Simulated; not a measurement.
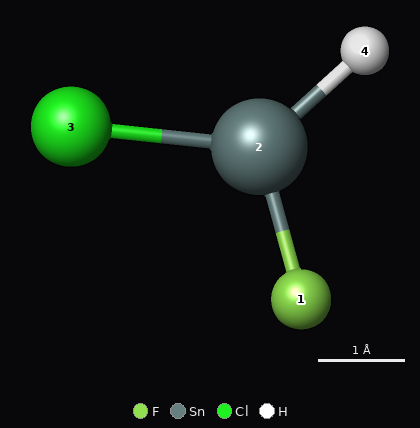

The structure (ball-and-stick view, seen on its broad side; atoms are numbered from 1 in the order of the input). Sticks mark near contacts.

# Single-point calculation, with input and output: SnHClF (charge +1)

- system: SnHClF, charge +1
- method: RKS PBE-D4/def2-TZVPP

The geometry is a minimum found at another level. The geometry comes from this level: PBE0-D4/def2-TZVP.

### The input
```yaml
crystal:
  periodic: [false, false, false]
  atoms:
    - {symbol: F, position_ang: [-1.747662, -0.017507, 0.384477]}
    - {symbol: Sn, position_ang: [0.042772, 0.130411, -0.086647]}
    - {symbol: Cl, position_ang: [1.206826, -1.588447, 0.685548]}
    - {symbol: H, position_ang: [0.498073, 1.475543, -0.983379]}
basis:
  gaussian: {orbitals: def2-TZVPP}
total_charge: 1
hamiltonian: {xc: pbe, dispersion: d4}
```

Command:
```bash
dft run in.yaml --threads 2 --pin off --events-out ev --progress --plain --max-ram 4352MiB
```

### The program's output
```
Functional definition: PBE
  name "PBE"
  cite "Perdew, Burke & Ernzerhof, Phys. Rev. Lett. 77, 3865 (1996) doi:10.1103/PhysRevLett.77.3865"
  parent pbe
  parameter kappa = 0.804
  parameter beta = 0.06672455060314922
  exchange = pbe_x(kappa = kappa, mu = beta*pi^2/3)
  correlation = pbe_c(beta = beta)
897 factors; their error is unknown
mean field evaluation 1: about -21061.0197 eV, gradient 9.2e1 eV
mean field evaluation 2: about -20794.3791 eV, gradient 2.5e2 eV
mean field evaluation 4: about -21069.6865 eV, gradient 4.0e1 eV
mean field evaluation 8: about -21074.0221 eV, gradient 5.8e-1 eV
mean field evaluation 16: about -21074.0057 eV, gradient 1.4e-4 eV
mean field -21074.00571825 eV, -774.4554256716 hartree, gradient 5.0e-5 eV, S^2 0.000000; 0 other end points of the search recorded, 0 dependent functions left out
reference -21074.00575273 eV, -774.4554269387 hartree; 24, 24 occupied and 113, 113 virtual orbitals, 897 factors
Total energy: -21074.07670668 eV, -774.4580344482 hartree
```

### Summary

```csv
quantity,value
outcome,converged
total energy,−21074.0767 eV
mean-field energy,−21074.0058 eV
dispersion energy,−0.0710 eV
SCF solution under orbital rotations,stable
hardware,"2 threads of AMD EPYC, 15 GiB of memory available, shared host"
wall time,1.1 s (CPU time 2.1 s)
peak memory,0.16 GiB
```
